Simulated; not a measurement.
# ZnSe (F-43m):H_i (bond centre, by Se), thermodynamic levels from a 54-atom cell

Wanted: the transition levels of a hydrogen interstitial in ZnSe (F-43m), from a cell of 54 host atoms with 1 H put in.

Calculated with an electronic-structure code; place-levels on r2SCAN runs: charge-transition levels and formation energies with image-charge correction and potential alignment at the atomic sites; PAW set soft_1.

### Step 1. Starting point

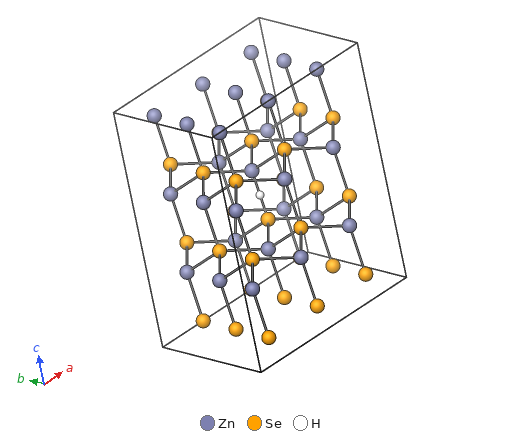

The starting structure, seen slightly off an axis (zinc blue, selenium orange, hydrogen white).

The cell holds 55 atoms: 27 Zn, 27 Se and 1 H. Cell: a = 12.017 Å, b = 12.017 Å, c = 12.017 Å, α = 60.0°, β = 60.0°, γ = 60.0°. It derives from ZnSe (space group F-43m). Nearest the centre at fractional (0.375, 0.375, 0.542): H55 at 0.00 Å, Zn29 at 1.23 Å, Se28 at 1.23 Å, Se30 at 3.09 Å, Se24 at 3.09 Å, Se12 at 3.09 Å, Zn45 at 3.09 Å, Zn33 at 3.09 Å.

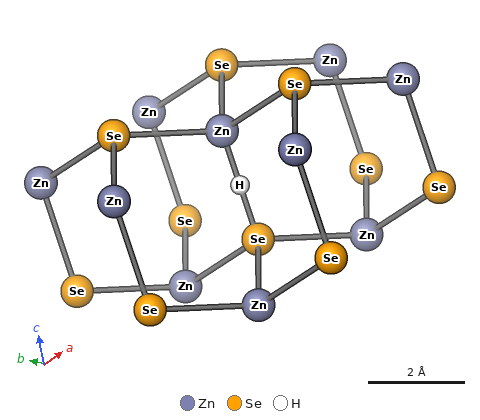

The atoms within 5 Å of the centre.

Coordinates:

```xyz
55
Lattice="0.0000 8.4973 8.4973 8.4973 0.0000 8.4973 8.4973 8.4973 0.0000" Properties=species:S:1:pos:R:3 pbc="T T T"
Zn    0.0000    0.0000    0.0000
Se    1.4162    1.4162    1.4162
Zn    2.8324    2.8324    0.0000
Se    4.2487    4.2487    1.4162
Zn    5.6649    5.6649    0.0000
Se    7.0811    7.0811    1.4162
Zn    2.8324    0.0000    2.8324
Se    4.2487    1.4162    4.2487
Zn    5.6649    2.8324    2.8324
Se    7.0811    4.2487    4.2487
Zn    8.4973    5.6649    2.8324
Se    9.9135    7.0811    4.2487
Zn    5.6649    0.0000    5.6649
Se    7.0811    1.4162    7.0811
Zn    8.4973    2.8324    5.6649
Se    9.9135    4.2487    7.0811
Zn   11.3298    5.6649    5.6649
Se   12.7460    7.0811    7.0811
Zn    0.0000    2.8324    2.8324
Se    1.4162    4.2487    4.2487
Zn    2.8324    5.6649    2.8324
Se    4.2487    7.0811    4.2487
Zn    5.6649    8.4973    2.8324
Se    7.0811    9.9135    4.2487
Zn    2.8324    2.8324    5.6649
Se    4.2487    4.2487    7.0811
Zn    5.6649    5.6649    5.6649
Se    7.0811    7.0811    7.0811
Zn    8.4973    8.4973    5.6649
Se    9.9135    9.9135    7.0811
Zn    5.6649    2.8324    8.4973
Se    7.0811    4.2487    9.9135
Zn    8.4973    5.6649    8.4973
Se    9.9135    7.0811    9.9135
Zn   11.3298    8.4973    8.4973
Se   12.7460    9.9135    9.9135
Zn    0.0000    5.6649    5.6649
Se    1.4162    7.0811    7.0811
Zn    2.8324    8.4973    5.6649
Se    4.2487    9.9135    7.0811
Zn    5.6649   11.3298    5.6649
Se    7.0811   12.7460    7.0811
Zn    2.8324    5.6649    8.4973
Se    4.2487    7.0811    9.9135
Zn    5.6649    8.4973    8.4973
Se    7.0811    9.9135    9.9135
Zn    8.4973   11.3298    8.4973
Se    9.9135   12.7460    9.9135
Zn    5.6649    5.6649   11.3298
Se    7.0811    7.0811   12.7460
Zn    8.4973    8.4973   11.3298
Se    9.9135    9.9135   12.7460
Zn   11.3298   11.3298   11.3298
Se   12.7460   12.7460   12.7460
H     7.7892    7.7892    6.3730
```

Screening for the image-charge correction: ε∞ = 7.48, ε0 = 10.54, computed on the host (DFPT, PBEsol, on the r2SCAN cell), and a cell off the functional's own equilibrium shifts the ionic part.

The cell's shortest repeat is 12.0 Å.

### Step 2. Charge states

A transition level is the Fermi level at which two charge states cost the same, so each charge needs its own total energy, at its own relaxed structure.

Random displacements of about 0.05 Å break the site symmetry at the start, so that the relaxation can reach a distorted minimum if there is one. Forces are taken at one point at (¼, ¼, ¼). The cell holds 1 electron more than the neutral one, with a uniform background that keeps it neutral on the whole.

The sampling was tested on the host first: at the k-points planned (1x1x1 shifted 0.25 0.25 0.25) its energy lies 0.060 eV an atom from the dense-mesh value, so the final energies take a denser sampling.

One of the inputs; charge, spin and start change from state to state.

Contents of qm1.relax/input.yaml:

```yaml
crystal:
  lattice:
    - [0.0, 2.8324425, 2.8324425]
    - [2.8324425, 0.0, 2.8324425]
    - [2.8324425, 2.8324425, 0.0]
  atoms:
    - { symbol: Zn, position: [0.0, 0.0, 0.0] }
    - { symbol: Se, position: [0.25, 0.25, 0.25] }
  supercell: [3, 3, 3]
  defects: [{ interstitial: { symbol: H, position: [0.375, 0.375, 0.541667] } }]
total_charge: -1
basis:
  ecutwfc: 500
  xc_grid: 2
hamiltonian:
  xc: r2scan
  pseudopotentials: { kind: paw, paw: { folder: soft_1 } }
kpoints:
  mp_grid: { grid: [1, 1, 1], shift: [0.25, 0.25, 0.25] }
scf:
  occupations: { method: fixed }
  max_iter: 80
output:
  forces: true
  charged_corrections: { epsilon: 7.48, static_epsilon: 10.54 }
relax:
  f_tol: 0.02
  max_steps: 80
  random_displacement: { amplitude: 0.05, seed: 4425 }
checkpoint:
  write: "../qm1.relax.run"
  compress: false
  write_wavefunctions: true
  write_every: 100000
```

Command:

```sh
$ dft run input.yaml --threads 4 --pin off --max-ram 15073MiB --backend cpu --events-out ev --progress --plain --runs-dir out
```

Defect states can disperse in a cell of this size, so the energy is taken again at a 2×2×2 shifted mesh, on the relaxed structure.

The run of this state that the levels use, under r2SCAN:

Contents of qm1.point/input.yaml:

```yaml
crystal:
  checkpoint: "../qm1.relax.run"
  host: checkpoint
total_charge: -1
basis:
  ecutwfc: 500
  xc_grid: 2
hamiltonian:
  xc: r2scan
  pseudopotentials: { kind: paw, paw: { folder: soft_1 } }
kpoints:
  mp_grid: { grid: [2, 2, 2], shift: [0.5, 0.5, 0.5] }
scf:
  occupations: { method: fermi_dirac, width: 0.01 }
  max_iter: 80
output:
  forces: true
  eigenvalues: true
  charged_corrections:
    epsilon: 7.48
    static_epsilon: 10.54
    defect_position: [0.375, 0.375, 0.541667]
  eigenstates: { localisation: true }
  populations: true
  band_densities: [{ bands: [v1, v1] }, { bands: [c1, c1] }]
  write_density: true
  write_potential: true
  volumetric_format: npy
  elf: true
checkpoint:
  read: "../qm1.relax.run"
  write: "../qm1.point.run"
  compress: false
  write_wavefunctions: false
  write_every: 100000
```

Relaxations under r2SCAN at one point at (¼, ¼, ¼); times on 4 threads of Arm Neoverse V2, shared host:

| charge | moment (μB) | occupations | outcome | steps | largest displacement against the far atoms (Å) | time |
| --- | --- | --- | --- | --- | --- | --- |
| −1 | 0 | fixed | converged | 21 | 2.18 | 14 min |
| 0 | 1 | fixed | converged | 7 | 0.58 | 13 min |
| +1 | 0 | fixed | converged | 9 | 0.72 | 6.3 min |

Single points under r2SCAN at a 2×2×2 shifted mesh; times on 4 threads of Arm Neoverse V2, shared host:

| charge | moment (μB) | occupations | outcome | time |
| --- | --- | --- | --- | --- |
| −1 | 0 | fermi-dirac | converged | 4.9 min |
| 0 | 1 | fermi-dirac | converged | 11 min |
| +1 | 0 | fermi-dirac | converged | 4.5 min |

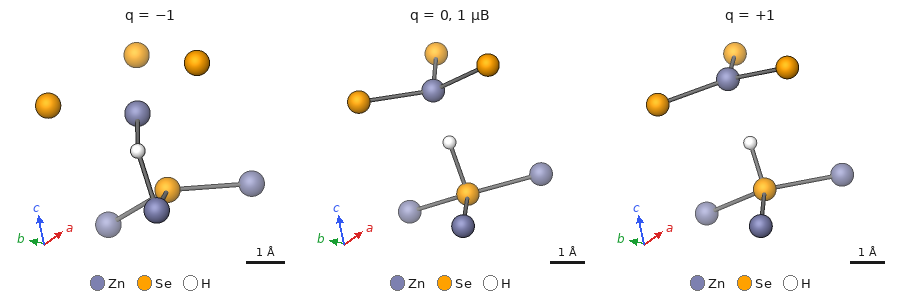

The structures near the centre after relaxation with r2SCAN, by charge. Bonds to atoms that aren't drawn are left out.

Distances (Å) from H55 to the nearest atoms after relaxation with r2SCAN:

| charge | moment (μB) | 1. | 2. | 3. | 4. | 5. | 6. |
| --- | --- | --- | --- | --- | --- | --- | --- |
| −1 | 0 | Zn 1.69 | Zn 1.77 | Zn 2.59 | Zn 2.60 | Se 2.85 | Se 2.85 |
| 0 | 1 | Zn 1.64 | Se 1.74 | Zn 3.03 | Se 3.17 | Se 3.17 | Zn 3.23 |
| +1 | 0 | Se 1.46 | Zn 2.10 | Zn 3.10 | Zn 3.11 | Se 3.14 | Zn 3.24 |

### Step 3. Placing the levels, r2SCAN

A charged cell interacts with its images and the background, and its potential has another zero than the host's. place-levels removes the first by a point-charge model, screened by the static dielectric constant since the ions have relaxed around the charge, and the second by comparing potentials at atoms far from the defect.

The host is a run of the defect-free crystal in the same cutoffs, grids and k-points, so that basis and sampling errors cancel in part in the differences. The host is run in a cell of 2 atoms on a matching mesh. Its band edges are searched through the zone by a band path, so the gap is smaller than, or equal to, that on the mesh. Chemical potentials are energies per atom of H (H2 molecule), run with the same functional and cutoff.

Contents of levels.point.yaml:

```yaml
host:
  run: host.point.run
states: [qm1.point.run, q0_M1.point.run, qp1.point.run]
geometry_from:
  qm1.point.run: qm1.relax.run
  q0_M1.point.run: q0_M1.relax.run
  qp1.point.run: qp1.relax.run
  host.point.run: host.relax.run
chemical_potentials:
  H:
    energy: -15.945394
    dataset: "<sha256 of the dataset>"
epsilon: 7.48
static_epsilon: 10.54
vertical:
  - { from: qm1.point.run, to: qm1.point_neutral.run }
  - { from: qp1.point.run, to: qp1.point_neutral.run }
```

Command:

```sh
$ dft place-levels levels.point.yaml -- --threads 4 --pin off --max-ram 15073MiB
```

Numbers of over 12 decimals in the logs are rounded to 6 here.

What it wrote:

```text
[... repeated set-up lines and file paths are left out, and long positions are rounded to six places ...]
(+1/0) 1.964 eV above the valence edge, in the conduction band; not on the lower envelope
(0/-1) 0.682 eV above the valence edge, 1.181 eV under the conduction edge; not on the lower envelope
(+1/-1) 1.323 eV above the valence edge, 0.539 eV under the conduction edge: charges between them are lowest nowhere
formation energy of charge +1: +0.476 eV with the Fermi level at the valence edge
formation energy of charge 0: +2.441 eV with the Fermi level at the valence edge
formation energy of charge -1: +3.122 eV with the Fermi level at the valence edge
vertical -1 to 0: no energy, since no alignment is typed
  the change from vertical[0].from (qm1.point.run) to vertical[0].to (qm1.point_neutral.run): by its potential at epsilon 7.48 it stands at 0.344 0.346 0.568, with an rms radius of about 2.8 Å (1.4 1.4 1.9 Å across the planes of the cell's vectors); [...]
vertical +1 to 0: no energy, since no alignment is typed
  the change from vertical[1].from (qp1.point.run) to vertical[1].to (qp1.point_neutral.run): by its potential at epsilon 7.48 it stands at 0.389 0.388 0.645, with an rms radius of about 2.9 Å (1.0 1.0 2.6 Å across the planes of the cell's vectors); [...]
  edges by r2scan, gap 1.862 eV; the host is sampled to repeats of 24.03 Å
  the defect's cells are sampled to repeats of 24.03 Å, like sampling
  charge +1: -237770.6452 eV with its correction of +0.195 eV, at epsilon 10.54, aligned at sites: +0.0103 eV, mean over 16 atomic sites at or beyond 6.01 Å from the defect at [0.3750, 0.3750, 0.5417], with +0.000000 for the charge's moments and without [...]
  charge 0: +0.000 eV for its dipole among its images, +0.001 omitted
  charge -1: -237755.5033 eV with its correction of +0.168 eV, at epsilon 10.54, aligned at sites: +0.0160 eV, mean over 16 atomic sites at or beyond 6.01 Å from the defect at [0.3750, 0.3750, 0.5417], with +0.000000 for the charge's moments and without [...]
  of states[2] (qp1.point.run): it parts from the run at its places by a charge that spreads by about 2.6 Å along one vector (1.7 Å or more is wide), by its potential at epsilon 7.48, taken for that of held ions (one typed too small widens it), where the cell [...]
  of states[1] (q0_M1.point.run): its displacements don't fall off away from the defect: farther atoms stand 0.017 Å off the host's places. [...]
  of states[0] (qm1.point.run): it parts from the run at its places by a charge that spreads by about 1.9 Å along one vector (1.7 Å or more is wide), by its potential at epsilon 7.48, taken for that of held ions (one typed too small widens it), where the cell [...]
  of vertical[0].from (qm1.point.run): its displacements don't fall off away from the defect: farther atoms stand 0.025 Å off the host's places. [...]
  vertical[0].to (qm1.point_neutral.run): levels filled in part (TS 0.001 eV): its energy is of no whole electron's
  of vertical[0].to (qm1.point_neutral.run): its displacements don't fall off away from the defect: farther atoms stand 0.025 Å off the host's places. [...]
  of vertical[1].from (qp1.point.run): it parts from the run at its places by a charge that spreads by about 2.6 Å along one vector (1.7 Å or more is wide), by its potential at epsilon 7.48, taken for that of held ions (one typed too small widens it), where [...]
  vertical[1].to (qp1.point_neutral.run): levels filled in part (TS 0.002 eV): its energy is of no whole electron's
  of vertical[1].to (qp1.point_neutral.run): its moments are held at its close (magnetization.spin_locking), by a field of 0.341 eV a Bohr magneton, and its energy and levels are of the state that this holds: a run that lets them go can end lower; [...]
```

It took 0.26 s on 4 threads of Arm Neoverse V2, shared host.

Levels between the charges placed, in eV above the valence top:

|  | gap (eV) | (+1/0) | (0/−1) |
| --- | --- | --- | --- |
| r2SCAN | 1.86 | 1.96 | 0.68 |

Corrections by state:

| charge | moment (μB) | image terms and alignment (eV) | band filling (eV) | ε used | over the lowest of its charge, as the program ranks them, band filling apart (eV) |
| --- | --- | --- | --- | --- | --- |
| +1 | 0.0 | 0.195 | - | 10.54 | 0.000 |
| 0 | 1.0 | 0.000 | - | - | 0.000 |
| −1 | 0.0 | 0.168 | - | 10.54 | 0.000 |

The charged structures listed were also run neutral, and place-levels reads from each pair, by the potential or the spins, how wide the charge is by which they differ; that can be the carrier of either run.

| charge | rms radius (Å) | spread where it is widest against the cell (Å) | wide from (Å) | reading |
| --- | --- | --- | --- | --- |
| +1 | 2.9 | 2.56 | 1.70 | wide |
| −1 | 2.8 | 1.90 | 1.70 | wide |

The neutral runs of these pairs need not share the spin of the lowest neutral state, and very wide values only mean spread over the cell.

From the program's caveats on the states, each cut to its opening words:

- charge +1: it parts from the run at its places by a charge that spreads by about 2.6 Å along one vector (1.7 Å or more is wide), by its potential at epsilon 7.48, taken [...]
- charge 0 (1 μB): its displacements don't fall off away from the defect: farther atoms stand 0.017 Å off the host's places
- charge 0 (1 μB): flagged: stability check not made
- charge −1: it parts from the run at its places by a charge that spreads by about 1.9 Å along one vector (1.7 Å or more is wide), by its potential at epsilon 7.48, taken [...]
- charge −1: its displacements don't fall off away from the defect: farther atoms stand 0.025 Å off the host's places

Chemical potentials of the elements' reference phases, run alike. Formation energy by charge state (elemental references; gap 1.86 eV):

| charge | at valence top (eV) | at conduction bottom (eV) | correction included (eV) |
| --- | --- | --- | --- |
| +1 | 0.48 | 2.34 | 0.19 |
| 0 | 2.44 | 2.44 | 0.00 |
| −1 | 3.12 | 1.26 | 0.17 |

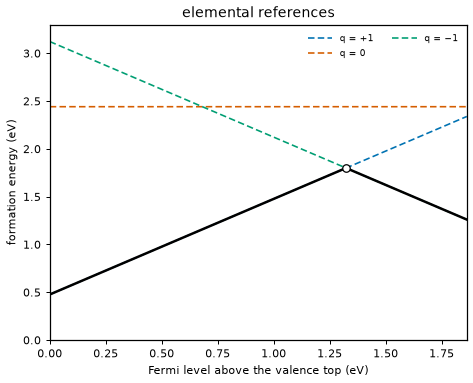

Formation energy against Fermi level; the thick line follows the lowest charge state and circles mark the transition levels.

### Step 4. Outcome

| Property | Result |
| --- | --- |
| gap of the host | 1.86 eV (r2SCAN) |
| level (plus 1/0) | 1.96 eV above the valence top, past the conduction bottom, not a change between lowest states |
| level (0/minus 1) | 0.68 eV above the valence top, not a change between lowest states |
| level (plus 1/minus 1) | 1.32 eV above the valence top |
| lowest of the charges placed, just above the valence top (0.02 eV) | +1 |
| lowest of the charges placed, just below the conduction bottom (0.02 eV) | −1 |
| lowest formation energy at mid-gap of the charges run, elemental references | 1.41 eV |

What this shows: Of the charges placed (−1, 0 and +1), the lowest changes at 1.32 eV (+1/−1) above the valence top, in a gap of 1.86 eV. (+1/−1) passes over charge 0, which lies 0.64 eV above the two there; a lower structure or spin state of it, if missed, would change that. Charges above +1 and below −1 were not placed, so these runs say nothing of levels that involve them. States placed: +1 at 0 μB; 0 at 1 μB; −1 at 0 μB. Other spin states or structures, where not listed, weren't placed. At charge −1 the atom put in ends up to 2.1 Å from its starting place, so the name tells the start alone and the levels can join different sites. H is taken at its element; compounds, which aren't counted here, bound the chemical potentials and would shift these formation energies. Limits: r2SCAN makes the gap too small and tends to spread out bound carriers; force components of up to 0.20 eV/Å remain in a run at the final settings.

[Logs are printed without paths, hosts, clocks, repeated set-up lines and the standing remarks that a program may print on its own settings, such as how far it seeks lower states.]

[Hosts, paths, dates, database ids (printed as entryN), source tags and the programs' standing remarks are cut or masked in the printed files.]

[Where a table of states has a column of steps, it counts the stored structures, which are thinned; the runs took as many ionic steps or more.]

[A defect's name tells the site on which it was built; relaxed atoms can leave that site.]

[For some hosts the program warned that the k-mesh of the response run may be too coarse for force constants and the static dielectric constant; such warnings are not shown here.]
